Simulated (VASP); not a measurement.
## TaTeI: pressure against volume, fitted and tested on a withheld row

System: TaTeI, 1 Ta, 1 Te and 1 I in the cell, space group P-6m2. From the study “A VASP study of TaTeI (PBE + D3(BJ)): structure first, properties next”.

Method: PBE with D3(BJ); plane waves and PAW (Ta_pv, Te, I); invented cell (VASP 6.6.1). Settings shared by all rows: PAW datasets (Ta_pv, Te, I), PAW release PBE 64, 5×5×7 k-mesh, ENCUT 400 eV, ISMEAR 0, SIGMA 0.05 eV. The k-sampling is coarse for a metal, so the Fermi level, pressures and the shape of the cell carry errors. All values are for a static lattice at zero temperature.

Each row is one run; the cell is scaled evenly and the fractional positions agree within 0.0002.

Computed values, one withheld:

```tsv
volume (Å³/atom)	pressure (GPa)
23.126	5.233
23.618	3.297
24.11	1.550
24.602	-0.058
25.094	-1.513
25.586	-2.832
26.078	?
```

Q: What pressure should the row at volume = 26.078 Å³/atom hold? Fit a suitable law to the other rows.

**Law.** The bulk modulus is B = −dP/d ln V, and it changes with volume, so the pressure is fitted as a parabola in u = ln(V/24.602). In symbols, P = c0 + c1 u + c2 u², with pressure in GPa.

**Fit.** Least squares on 6 rows gives c0 = -0.058096, c1 = -76.428 and c2 = 146.066.

```tsv
volume (Å³/atom)	u	computed	fit	computed − fit
23.126	-0.06187	5.233	5.2297	0.0033
23.618	-0.040819	3.297	3.3050	-0.0080
24.11	-0.020201	1.550	1.5454	0.0046
24.602	0	-0.058	-0.0581	0.0001
25.094	0.019801	-1.513	-1.5142	0.0012
25.586	0.039218	-2.832	-2.8308	-0.0012
```

At V = 24.602, where u = 0, the slope gives B = −dP/d ln V = 76.4 GPa. The fit crosses zero pressure at u = -7.6e-4, V = 24.58 Å³/atom.

Shape and fractional positions are held, so this modulus can lie above that of a cell free to relax.

**Prediction.** At volume = 26.078 Å³/atom, u = 0.058264, so the law predicts -4.0153 GPa. The computed value is -4.010 GPa, 0.0053 above the prediction (0.1 % of it). The row lies beyond the fitted rows, so this is an extrapolation. The miss is 1.3 times the rms residual of the fit, 0.0040.

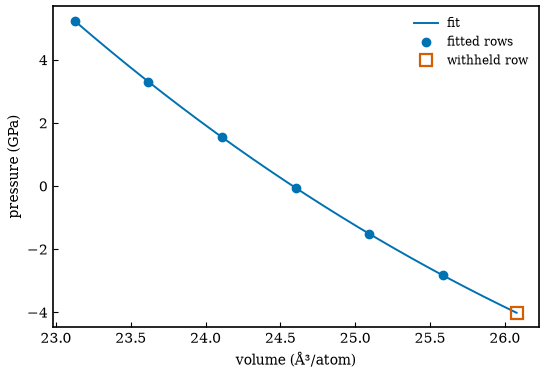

The rows, the fitted law and the withheld row.

Measured cost of this study's runs, whether or not they are used above (VASP, SCF, PBE+D3(BJ), TaTeI, 3 atoms, k-mesh 5×5×7, cutoff 400 eV): 6 runs, 26 to 32 s each, on 1 MPI rank of Intel Xeon Platinum 8488C (Sapphire Rapids), shared host.

[Lines on the potential files, build, host, timing and source positions are cut from VASP's logs without a mark.]

[Logs are printed without paths, hosts, clocks, repeated set-up lines and the standing remarks that a program may print on its own settings, such as how far it seeks lower states.]

[Hosts, paths, dates, database ids (printed as entryN), source tags and the programs' standing remarks are cut or masked in the printed files.]

[A measured line is paired with the nearest computed mode of its activity, which favours agreement.]

[In band tables of VASP the shares of atoms and orbitals are scaled to a sum of 1 inside the atoms' spheres.]
